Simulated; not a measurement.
Run report: CuSn15O32 (charge −1), single-point calculation (part 1 of 3)

CuSn15O32 (defect cell, 48 atoms in the cell, total charge −1), computed with DFT PBE, scalar-relativistic, plane waves, PAW, spin-polarised.

The structure derives from a Materials Project entry. Figures and captions count atoms from 1; the log counts them from 0 in places.

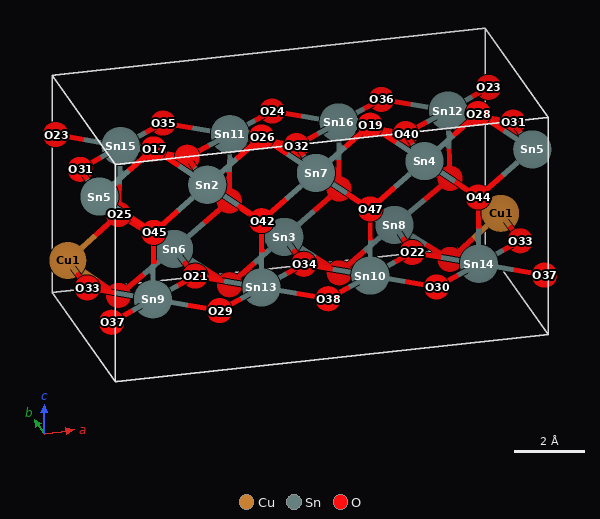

Figure 1. The input geometry (ball-and-stick view of the cell of the calculation, seen at an oblique angle; atoms are numbered from 1 in the order of the input). An atom can appear more than once, as a periodic image.

**Input**
```yaml
crystal:
  lattice:
    - [12.995588, 0.0, 0.0]
    - [0.0, 6.82894, 0.0]
    - [0.0, 0.0, 6.828042]
  atoms:
    - { symbol: Cu, position: [-0.0002282632, 0.7503413672, 0.2500298811], spin: 0.2 }
    - { symbol: Sn, position: [0.2488316924, 0.2503570264, 0.7501133] }
    - { symbol: Sn, position: [0.4997827702, 0.750339214, 0.2500683939] }
    - { symbol: Sn, position: [0.7507086125, 0.2504000586, 0.7499682224] }
    - { symbol: Sn, position: [-0.0002236054, 0.2503620585, 0.7499918663] }
    - { symbol: Sn, position: [0.2452615817, 0.7503575118, 0.2500267691] }
    - { symbol: Sn, position: [0.4997741638, 0.250379046, 0.7500332027] }
    - { symbol: Sn, position: [0.7542729449, 0.750340954, 0.2499444868] }
    - { symbol: Sn, position: [0.1232615807, 0.2502732469, 0.250027839] }
    - { symbol: Sn, position: [0.62547425, 0.2503328171, 0.2500195605] }
    - { symbol: Sn, position: [0.3741517575, 0.7503846504, 0.7501221126] }
    - { symbol: Sn, position: [0.8778367479, 0.7504083915, 0.7498114231] }
    - { symbol: Sn, position: [0.3740595677, 0.250339047, 0.2500484612] }
    - { symbol: Sn, position: [0.8762635733, 0.2502874374, 0.2499943186] }
    - { symbol: Sn, position: [0.1217450997, 0.7503875166, 0.7502120641] }
    - { symbol: Sn, position: [0.6254202953, 0.7503728682, 0.7499809236] }
    - { symbol: O, position: [0.1250972079, 0.2502780967, 0.9423778651] }
    - { symbol: O, position: [0.3729486374, 0.7503502977, 0.4430268067] }
    - { symbol: O, position: [0.6252635856, 0.2503628851, 0.9427389185] }
    - { symbol: O, position: [0.8827843589, 0.7503897298, 0.4361560729], spin: 0.2 }
    - { symbol: O, position: [0.2490782116, 0.443635285, 0.2499642556] }
    - { symbol: O, position: [0.7504463339, 0.4436014929, 0.250022086] }
    - { symbol: O, position: [-0.0002087463, 0.9452309015, 0.7500170573] }
    - { symbol: O, position: [0.4997770964, 0.9434591557, 0.750012788] }
    - { symbol: O, position: [0.1169430707, 0.7504005095, 0.4365323027], spin: 0.2 }
    - { symbol: O, position: [0.3742943679, 0.2503720857, 0.9427970654] }
    - { symbol: O, position: [0.6265772708, 0.7503591871, 0.4429269315] }
    - { symbol: O, position: [0.8744209868, 0.2502944463, 0.9422987548] }
    - { symbol: O, position: [0.2491060354, 0.0570976291, 0.2499636913] }
    - { symbol: O, position: [0.7504280815, 0.0570557735, 0.2500222929] }
    - { symbol: O, position: [-0.0002066723, 0.5555205162, 0.7500190613] }
    - { symbol: O, position: [0.4997709019, 0.557295886, 0.7500158855] }
    - { symbol: O, position: [-0.0002478066, 0.4426530729, 0.2499733035], spin: 0.2 }
    - { symbol: O, position: [0.4997608901, 0.4435601349, 0.2500809385] }
    - { symbol: O, position: [0.2476611805, 0.941792337, 0.7503636001] }
    - { symbol: O, position: [0.751930103, 0.9418109558, 0.7498638639] }
    - { symbol: O, position: [-0.0002470747, 0.0579508875, 0.249987308], spin: 0.2 }
    - { symbol: O, position: [0.4997636348, 0.0571165445, 0.2500856873] }
    - { symbol: O, position: [0.2476290493, 0.5589481593, 0.7503669994] }
    - { symbol: O, position: [0.751952909, 0.5589562871, 0.7498630228] }
    - { symbol: O, position: [0.1167023056, 0.7504008904, 0.0639131476], spin: 0.2 }
    - { symbol: O, position: [0.3742463244, 0.2503788862, 0.5573376392] }
    - { symbol: O, position: [0.6265579895, 0.7503664755, 0.0570685355] }
    - { symbol: O, position: [0.8744344074, 0.2503051854, 0.5576485153] }
    - { symbol: O, position: [0.1251554803, 0.2502777724, 0.5577007639] }
    - { symbol: O, position: [0.3730003614, 0.7503531646, 0.0571828911] }
    - { symbol: O, position: [0.6252553341, 0.250369193, 0.5572869999] }
    - { symbol: O, position: [0.8826607776, 0.7503769087, 0.063543487], spin: 0.2 }
magnetization:
  spin_polarized: true
total_charge: -1
basis:
  ecutwfc: 420
  fft_grid_basis: typed
kpoints:
  mp_grid: { grid: [1, 2, 2] }
hamiltonian:
  xc: pbe
  pseudopotentials: { kind: paw }
scf:
  occupations: { method: gaussian, width: 0.05 }
output:
  forces: true
  stress: false
  eigenvalues: true
  bader: true
  write_density: true
  volumetric_format: npy
  populations: true
```

Launch command:
```bash
dft run input.yaml --threads 4 --pin off --max-ram 10240MiB --backend cpu --events-out ev --progress --plain --runs-dir out
```

**The program's output**
```
Engine: dft, aarch64-unknown-linux-gnu
Pseudopotentials: kind: paw
Pseudopotential: Cu, paw, valence charge 19, recommended cutoff 420 eV (normal), Cu.paw
Pseudopotential: Sn, paw, valence charge 14, recommended cutoff 420 eV (normal), Sn.paw
Pseudopotential: O, paw, valence charge 6, recommended cutoff 420 eV (normal), O.paw
Functional definition: PBE
  parameter kappa = 0.804
  parameter beta = 0.06672455060314922
  exchange = pbe_x(kappa = kappa, mu = beta*pi^2/3)
  correlation = pbe_c(beta = beta)
Crystal: 48 atoms, lattice volume = 605.962 Å³
Basis set: ecut = 420 eV, 11855 PW (Γ), exchange–correlation on 180×96×96 points (8 copies of the dense FFT grid, shifted against one another)
Bands: 260, of which v1, the nominal top of the filled ones, is band 211 counted from 1 (210 counted from 0)
Symmetry: 1 space group operations
Space group: P1 (ITA 1), of the structure as read, at distance tolerance 8.5e-5 Å
Magnetic group: BNS 1.1 (UNI 1), of the structure as read, at distance tolerance 8.5e-5 Å
k-points: 4
Non-local potential: Cu, projectors of the file, l = 0: 3, l = 1: 2, l = 2: 3, l = 3: 1
Non-local potential: Sn, projectors of the file, l = 0: 2, l = 1: 2, l = 2: 2, l = 3: 2
Non-local potential: O, projectors of the file, l = 0: 2, l = 1: 2, l = 2: 1
PAW form: soft (Blöchl's): semilocal exchange-correlation on the pseudo side does not see the compensation charge
PAW one-centre angular grid: Cu, 590 points (default); XC on 64 Gauss nodes
PAW one-centre angular grid: Sn, 590 points (default); XC on 64 Gauss nodes
PAW one-centre angular grid: O, 110 points (default); XC on 64 Gauss nodes
Initial density: superposition of atomic densities (chi_scale 0.1, normalization cell, long waves kept (reshape's long-wave potential 0.02 eV rms))
Starting moments: Σ|m| = 1.4 μB on 7 of 48 sites
Initial wavefunctions: pseudopotential atomic-orbital guess
Functional: x = pbe(κ = 0.804, μ = 0.2195149727645171), c = pbe(β = 0.06672455060314922)
SCF iter   1: F=—  HF=-115135.395890 eV  |F-HF|=—  |Δ(HF+E_count)|=         —  Δρ=4.18e-2 (↑3.82e-2 ↓4.18e-2)  dr2=2.65e1  dr2_m=2.41e-1  M=0.911 μB ∫|m|=1.035 μB  β_m=0.30  ethr=3.10e-3  ⟨swp⟩=5.0  Hψ=7687  notcnv=0  defer=95
preconditioner: auto → Kerker (q_TF=auto, 2.569 Å⁻¹)  [metal: Δε(μ)=0.011 eV  Ē_g=19.100 eV  σ=0.050 eV  W_gap=0.12  n_scr=166 (ndim 8)  ℏωp=30.7 eV  f_vac=0.000  D(μ)=17.95/eV (n_scr^D=132)]
spin=Collinear: Kerker preconditioning applied to the charge; magnetization (m = ρ↑ − ρ↓) channel mixes plain (no charge-response kernel on spin).
SCF iter   2: F=—  HF=-115132.167299 eV  |F-HF|=—  |Δ(HF+E_count)|=    3.23e0  Δρ=2.79e-2 (↑2.79e-2 ↓2.76e-2)  dr2=1.18e1  dr2_m=2.05e-1  M=1.000 μB ∫|m|=1.158 μB  β_m=0.30  ethr=3.10e-3  ⟨swp⟩=2.0  Hψ=2566  notcnv=0  defer=328
preconditioner: auto → Resta (q_TF=auto, 2.569 Å⁻¹)  ε∞=3.6  [insulator: Δε(μ)=0.125 eV  Ē_g=19.015 eV  σ=0.050 eV  W_gap=0.91  n_scr=166 (ndim 8)  ℏωp=30.7 eV  f_vac=0.000  D(μ)=2.16/eV (n_scr^D=2)  ε∞_Penn≈3.6]
spin=Collinear: Resta preconditioning applied to the charge; magnetization (m = ρ↑ − ρ↓) channel mixes plain (no charge-response kernel on spin).
SCF iter   3: F=—  HF=-115131.026114 eV  |F-HF|=—  |Δ(HF+E_count)|=    1.14e0  Δρ=2.46e-2 (↑2.39e-2 ↓2.46e-2)  dr2=1.01e1  dr2_m=6.41e-2  M=0.500 μB ∫|m|=0.661 μB  β_m=0.30  ethr=2.80e-3  ⟨swp⟩=2.0  Hψ=3488  notcnv=0  defer=328
SCF iter   4: F=—  HF=-115130.000445 eV  |F-HF|=—  |Δ(HF+E_count)|=    1.03e0  Δρ=9.12e-3 (↑9.12e-3 ↓8.93e-3)  dr2=9.27e-1  dr2_m=3.50e-2  M=0.821 μB ∫|m|=0.918 μB  β_m=0.30  ethr=2.40e-3  ⟨swp⟩=2.0  Hψ=4125  notcnv=0  defer=336
SCF iter   5: F=—  HF=-115129.963403 eV  |F-HF|=—  |Δ(HF+E_count)|=   3.70e-2  Δρ=4.46e-3 (↑4.46e-3 ↓4.37e-3)  dr2=1.83e-1  dr2_m=5.21e-2  M=0.844 μB ∫|m|=0.952 μB  β_m=0.30  ethr=2.20e-4  ⟨swp⟩=2.0  Hψ=2824  notcnv=0  defer=339
SCF iter   6: F=—  HF=-115130.015652 eV  |F-HF|=—  |Δ(HF+E_count)|=   5.22e-2  Δρ=5.22e-3 (↑5.22e-3 ↓2.41e-3)  dr2=1.33e-1  dr2_m=5.54e-2  M=0.945 μB ∫|m|=1.048 μB  β_m=0.30  ethr=4.35e-5  ⟨swp⟩=2.0  Hψ=2329  notcnv=0  defer=339
SCF iter   7: F=—  HF=-115130.083870 eV  |F-HF|=—  |Δ(HF+E_count)|=   6.82e-2  Δρ=5.83e-3 (↑5.83e-3 ↓2.59e-3)  dr2=5.19e-1  dr2_m=2.53e-2  M=0.541 μB ∫|m|=0.663 μB  β_m=0.30  ethr=3.14e-5  ⟨swp⟩=2.0  Hψ=2709  notcnv=0  defer=339
SCF iter   8: F=—  HF=-115130.075771 eV  |F-HF|=—  |Δ(HF+E_count)|=   8.10e-3  Δρ=2.40e-3 (↑2.40e-3 ↓2.09e-3)  dr2=1.51e-1  dr2_m=4.14e-3  M=0.677 μB ∫|m|=0.774 μB  β_m=0.30  ethr=3.14e-5  ⟨swp⟩=1.0  Hψ=2392  notcnv=0  defer=339
SCF iter   9: F=—  HF=-115130.075267 eV  |F-HF|=—  |Δ(HF+E_count)|=   5.04e-4  Δρ=3.72e-3 (↑3.72e-3 ↓1.41e-3)  dr2=4.98e-2  dr2_m=3.47e-2  M=0.927 μB ∫|m|=1.017 μB  β_m=0.30  ethr=3.14e-5  ⟨swp⟩=2.0  Hψ=2059  notcnv=0  defer=339
SCF iter  10: F=—  HF=-115130.079044 eV  |F-HF|=—  |Δ(HF+E_count)|=   3.78e-3  Δρ=2.77e-3 (↑2.77e-3 ↓1.14e-3)  dr2=2.41e-2  dr2_m=2.06e-2  M=0.924 μB ∫|m|=1.020 μB  β_m=0.30  ethr=1.18e-5  ⟨swp⟩=1.5  Hψ=1749  notcnv=0  defer=339
SCF iter  11: F=—  HF=-115130.080827 eV  |F-HF|=—  |Δ(HF+E_count)|=   1.78e-3  Δρ=1.14e-3 (↑1.14e-3 ↓1.13e-3)  dr2=1.57e-4  dr2_m=7.08e-3  M=0.885 μB ∫|m|=0.985 μB  β_m=0.30  ethr=5.72e-6  ⟨swp⟩=1.9  Hψ=1917  notcnv=0  defer=339
SCF iter  12: F=—  HF=-115130.082328 eV  |F-HF|=—  |Δ(HF+E_count)|=   1.50e-3  Δρ=1.10e-3 (↑5.34e-4 ↓1.10e-3)  dr2=2.69e-3  dr2_m=3.59e-3  M=0.874 μB ∫|m|=0.977 μB  β_m=0.30  ethr=3.72e-8  ⟨swp⟩=2.2  Hψ=3441  notcnv=0  defer=339
Mixer restart at iter 12: flushing history
spin-set hold released at iteration 12 (site moments contracting): the magnetisation degrees of freedom join the quasi-Newton model from the next iteration; the mixer history was flushed
SCF iter  13: F=—  HF=-115130.083878 eV  |F-HF|=—  |Δ(HF+E_count)|=   1.55e-3  Δρ=2.00e-3 (↑2.00e-3 ↓5.08e-4)  dr2=1.72e-2  dr2_m=8.51e-3  M=0.939 μB ∫|m|=1.044 μB  β_m=0.57  ethr=3.72e-8  ⟨swp⟩=2.5  Hψ=3889  notcnv=0  defer=339  recentre
SCF iter  14: F=—  HF=-115130.083906 eV  |F-HF|=—  |Δ(HF+E_count)|=   2.88e-5  Δρ=8.39e-4 (↑3.97e-4 ↓8.39e-4)  dr2=1.12e-3  dr2_m=2.05e-3  M=0.898 μB ∫|m|=1.006 μB  β_m=0.40  ethr=3.72e-8  ⟨swp⟩=2.8  Hψ=4053  notcnv=0  defer=339
SCF iter  15: F=—  HF=-115130.085203 eV  |F-HF|=—  |Δ(HF+E_count)|=   1.30e-3  Δρ=8.24e-4 (↑8.24e-4 ↓3.43e-4)  dr2=5.74e-3  dr2_m=5.32e-4  M=0.931 μB ∫|m|=1.047 μB  β_m=0.50  ethr=3.72e-8  ⟨swp⟩=3.1  Hψ=4240  notcnv=0  defer=339
SCF iter  16: F=—  HF=-115130.084712 eV  |F-HF|=—  |Δ(HF+E_count)|=   4.91e-4  Δρ=1.13e-4 (↑1.13e-4 ↓5.98e-5)  dr2=1.57e-4  dr2_m=1.88e-5  M=0.926 μB ∫|m|=1.048 μB  β_m=0.58  ethr=3.72e-8  ⟨swp⟩=2.9  Hψ=3713  notcnv=0  defer=339
SCF iter  17: F=—  HF=-115130.084714 eV  |F-HF|=—  |Δ(HF+E_count)|=   1.95e-6  Δρ=3.50e-5 (↑3.50e-5 ↓2.76e-5)  dr2=1.60e-5  dr2_m=2.03e-6  M=0.919 μB ∫|m|=1.041 μB  β_m=0.67  ethr=3.72e-8  ⟨swp⟩=2.0  Hψ=2039  notcnv=0  defer=339
SCF iter  18: F=—  HF=-115130.081476 eV  |F-HF|=—  |Δ(HF+E_count)|=   3.24e-3  Δρ=2.84e-5 (↑2.84e-5 ↓1.30e-5)  dr2=8.62e-6  dr2_m=7.59e-7  M=0.919 μB ∫|m|=1.041 μB  β_m=0.61  ethr=3.79e-9  ⟨swp⟩=2.0  Hψ=3415  notcnv=0  defer=339
SCF iter  19: F=—  HF=-115130.081476 eV  |F-HF|=—  |Δ(HF+E_count)|=   3.57e-7  Δρ=8.23e-6 (↑8.23e-6 ↓5.04e-6)  dr2=4.22e-7  dr2_m=1.04e-7  M=0.920 μB ∫|m|=1.042 μB  β_m=0.80  ethr=2.04e-9  ⟨swp⟩=2.0  Hψ=2268  notcnv=0  defer=339
SCF iter  20: F=—  HF=-115130.081476 eV  |F-HF|=—  |Δ(HF+E_count)|=   1.47e-7  Δρ=3.25e-6 (↑3.25e-6 ↓2.15e-6)  dr2=1.34e-7  dr2_m=9.28e-9  M=0.920 μB ∫|m|=1.042 μB  β_m=0.70  ethr=1.00e-10  ⟨swp⟩=2.0  Hψ=2691  notcnv=0  defer=339
SCF iter  21: F=—  HF=-115130.081476 eV  |F-HF|=—  |Δ(HF+E_count)|=   1.04e-8  Δρ=2.38e-6 (↑2.38e-6 ↓1.15e-6)  dr2=6.86e-8  dr2_m=5.17e-9  M=0.920 μB ∫|m|=1.042 μB  β_m=0.60  ethr=2.37e-11  ⟨swp⟩=15.0  Hψ=11250  notcnv=0
SCF iter  22: F=-115130.081476 eV  HF=-115130.081476 eV  |F-HF|=8.82e-9  |Δ(HF+E_count)|=   3.61e-9  Δρ=9.17e-7 (↑9.17e-7 ↓6.63e-7)  dr2=1.13e-8  dr2_m=1.19e-9  M=0.920 μB ∫|m|=1.042 μB  ethr=1.63e-11  ⟨swp⟩=3.0  Hψ=4415  notcnv=0
SCF 1 converged in 22 iterations: F = -115130.081476 eV  dr2 = 1.13e-8
  greatest PAW one-centre occupation: 1.000 electrons in one spin orbital (limit 2), on the Cu atom at site 0 (counted from 0), in its partial waves of l = 0
```

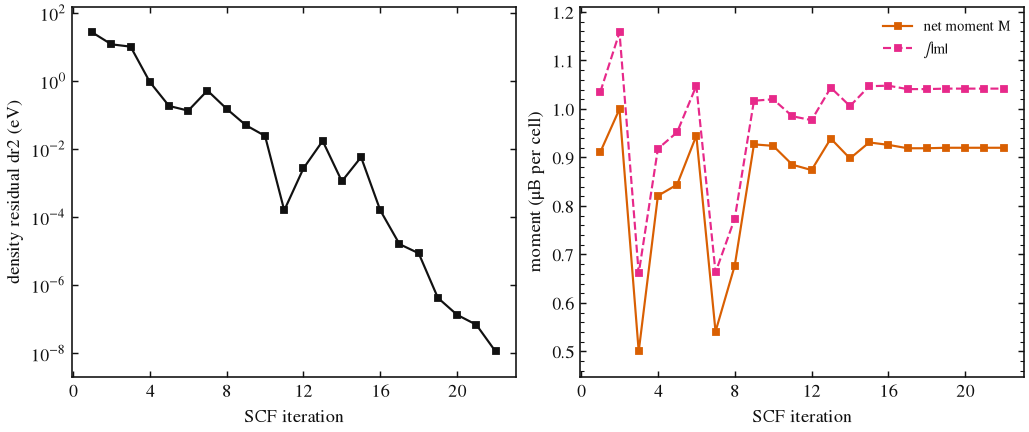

Figure 2. Convergence of the self-consistent field: density residual dr2 and magnetic moment against the SCF iteration. The residual falls unevenly and jumps up by a factor of two or more 4 times on the way down. The net moment starts and ends at 0.9 μB per cell.

```
SCF converged after 22 iterations
Magnetization: 0.9197 μB (211.4598 up, 210.5402 down)
Absolute magnetization: 1.0374 μB (∫|ρ↑−ρ↓|, with the PAW one-centre terms)
Spin contamination: 0.0323 ħ² per cell (⟨S²⟩ above its minimum at these occupations)
```

Run time: the run behind this (48 atoms in its input) needed 2.4 min of wall time on 4 threads of Arm Neoverse V2, with a peak memory of 3.2 GiB. The host was shared, so the time is rough. The program was a development build.
